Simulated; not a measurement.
# In on the Th site in ThTi₂O₆: how the atoms around it move

In on the Th site in ThTi₂O₆, a crystal with space group C2/m: charge state −1, in a supercell of 72 atoms. The atoms were relaxed with PBEsol.

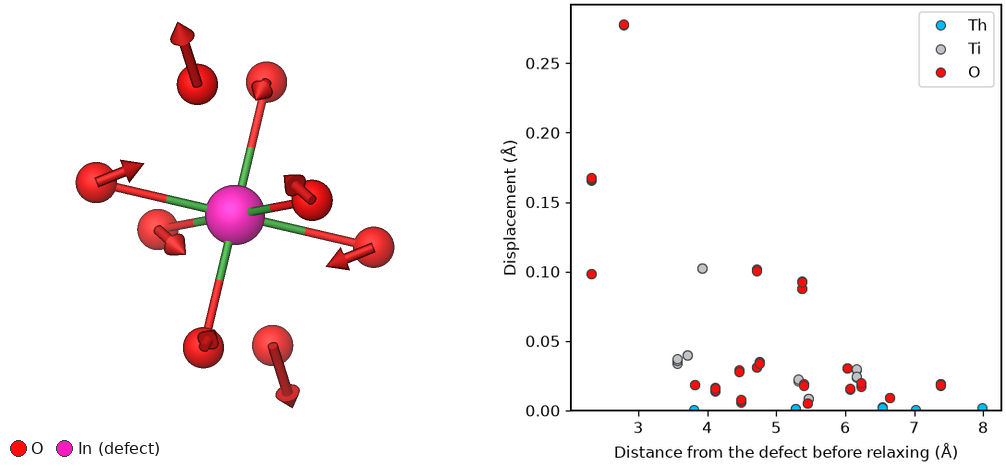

Left: the surroundings of the defect before relaxing, with arrows 5 times as long as the displacements. Right: how far each other atom moves.

The nearest neighbours of the In atom are six O. Their distance from it shrinks from 2.32 to 2.20 Å on average. The largest displacement of another atom is 0.28 Å; beyond 3.8 Å, half the shortest distance between a defect and its periodic image, no atom moves by more than 0.11 Å.

Run time: 2.2 min on 4 threads of Arm Neoverse V2, shared host (relaxation of atoms, PBEsol, Th7Ti16InO48, 72 atoms, charge -1, k-mesh 1×1×1, cutoff 420 eV).
